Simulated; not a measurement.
# Phonons of BAs

BAs (space group F4̄3m, No. 216), a = 4.748 Å. The phonons were computed with LDA in Quantum ESPRESSO and phonopy by finite displacements in a 3 × 3 × 3 supercell, at the computed lattice constants. Acoustic and optical branches have colours of their own.

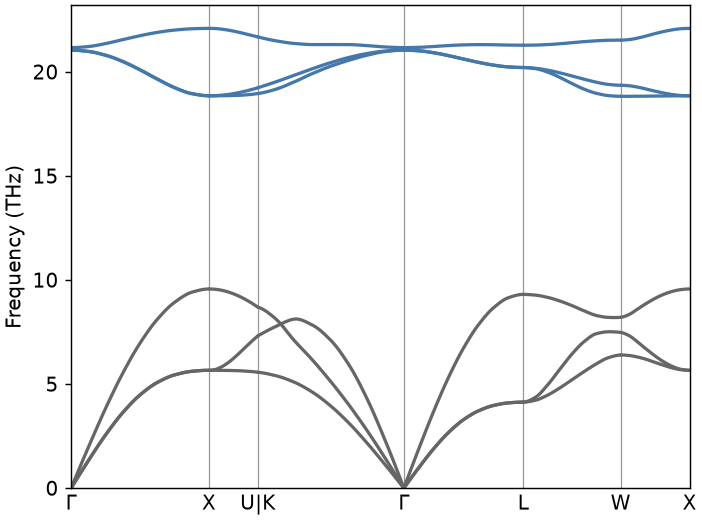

Six branches are drawn, three for each of the two atoms of the primitive cell. On the lines shown the spectrum ends at 22.09 THz, at X. Between 9.57 and 18.83 THz there are no modes; this gap parts the acoustic from the optical branches on these lines. Along Γ–X, for example, the two lowest branches coincide: they are the transverse acoustic pair, which reaches 5.66 THz at X. The zero-point energy comes to 82 meV per atom.

Measured cost of this study's runs, whether or not they are used above (LDA, BAs, cutoff 40 Ry), on shared hosts:

| program | run | atoms | k-mesh | supercell | hardware | wall time |
| --- | --- | --- | --- | --- | --- | --- |
| Quantum ESPRESSO's pw.x | SCF | 2 | 6×6×6 | – | 8 MPI ranks of Arm Neoverse V2 | 1.1 s |
| Quantum ESPRESSO's pw.x | cell relaxation | 2 | 10×10×10 | – | 8 MPI ranks of Arm Neoverse V2 | 5.1 s |
| Quantum ESPRESSO's pw.x | SCF | 2 | 12×12×12 | – | 8 MPI ranks of Arm Neoverse V2 | 2.1 s |
| Quantum ESPRESSO's ph.x | phonons by linear response | 2 | 12×12×12 | – | 8 MPI ranks of Arm Neoverse V2 | 17 s |
| Quantum ESPRESSO's pw.x | SCF | 54 in the unit cell | 3×3×3 | 3×3×3 | 4 MPI ranks of Arm Neoverse V2 | 16 min |

Each time is that of one step. Some steps read the files of earlier runs, which need not all be listed here.

[This study's Quantum ESPRESSO runs used version 7.5.]
